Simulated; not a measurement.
## Mg (P6_3/mmc, 2 atoms in the cell): energy less the reference against volume, fitted and tested on a withheld row

System: Mg (P6_3/mmc, 2 atoms in the cell), 2 Mg in the cell. From the study “Phonons of Mg (P6_3/mmc, 2 atoms in the cell) against volume”.

Method: DFT LDA, scalar-relativistic, plane waves, PAW; PAW set soft_1. Settings shared by all rows: cutoff 420 eV, 15×15×8 k-mesh. The PAW files were made for PBE; the program adapts parts of them to the functional of the run, but their partial waves stay those of PBE, an approximation that was not tested in this session. Only the zone centre was solved, so an instability at another wavevector cannot show here.

Each row is one cell with its response, relaxed at fixed volume as far as symmetry leaves anything free; energies are extrapolated to zero smearing, and E0 is that at rest; shape and atoms are relaxed in each cell where symmetry leaves them free; all runs use 15×15×8 k points and Methfessel-Paxton smearing of 0.2 eV.

The table, with one value held back:

| volume (Å³/atom) | energy less the reference (meV/atom) |
| --- | --- |
| 19.44 | 31.74 |
| 19.872 | ? |
| 20.304 | 10.60 |
| 20.736 | 4.53 |
| 21.168 | 1.08 |
| 21.384 | 0.26 |
| 21.6 | 0.00 |
| 22.033 | 1.05 |
| 22.465 | 4.04 |
| 22.897 | 8.76 |

**Question.** Fit the rows given and predict the energy less the reference at volume = 19.872 Å³/atom.

**Law.** Energy against volume follows the Birch–Murnaghan form, which is a polynomial in the Eulerian strain: third order, a cubic in t = (V/21.384)^(−2/3) − 1. In symbols, E = c0 + c1 t + c2 t² + c3 t³, with energy less the reference in meV/atom.

**Fit.** Least squares on 9 rows gives c0 = 0.26022, c1 = 79.8899, c2 = 6084.88 and c3 = 185.498.

| volume (Å³/atom) | t | computed | fit | computed − fit |
| --- | --- | --- | --- | --- |
| 19.44 | 0.065602 | 31.74 | 31.741 | -0.001 |
| 20.304 | 0.035154 | 10.60 | 10.596 | 0.004 |
| 20.736 | 0.020726 | 4.53 | 4.532 | -0.002 |
| 21.168 | 0.0067912 | 1.08 | 1.083 | -0.003 |
| 21.384 | 0 | 0.26 | 0.260 | 0.000 |
| 21.6 | -0.0066778 | 0.00 | -0.002 | 0.002 |
| 22.033 | -0.019735 | 1.05 | 1.052 | -0.002 |
| 22.465 | -0.032342 | 4.04 | 4.035 | 0.005 |
| 22.897 | -0.044552 | 8.76 | 8.762 | -0.002 |

The slope vanishes at t = -0.006567, so the minimum lies at V = 21.384 × (1 + t)^(−3/2) = 21.6 Å³/atom. There B = V d²E/dV² = (4/9)(1 + t)² (d²E/dt²) / V = 39.6 GPa.

**Prediction.** At volume = 19.872 Å³/atom, t = 0.050102, so the law predicts 19.561 meV/atom. The computed value is 19.56 meV/atom, within one unit of its last digit of the prediction. The row lies between fitted rows, so this is an interpolation. The miss is of the size of the rounding of the printed values.

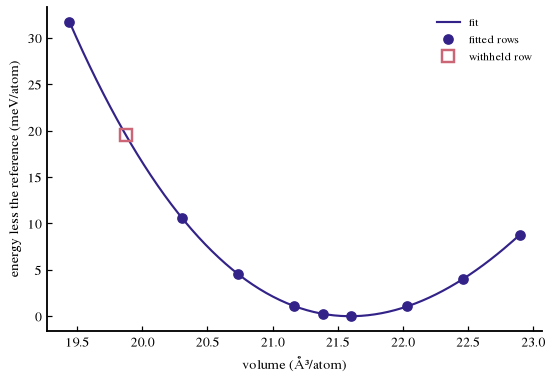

The rows, the fitted law and the withheld row.

Wall times in the study that this comes from, which may hold more runs than are used here (LDA, Mg, 2 atoms, k-mesh 15×15×8, cutoff 420 eV), all on 4 threads of Arm Neoverse V1, shared host:

| run | runs | wall time |
| --- | --- | --- |
| cell relaxation | 11 | 3 to 5.3 s each |
| DFPT phonons | 10 | 10 to 11 s each |

[Hosts, paths, dates, database ids (printed as entryN), source tags and the programs' standing remarks are cut or masked in the printed files.]
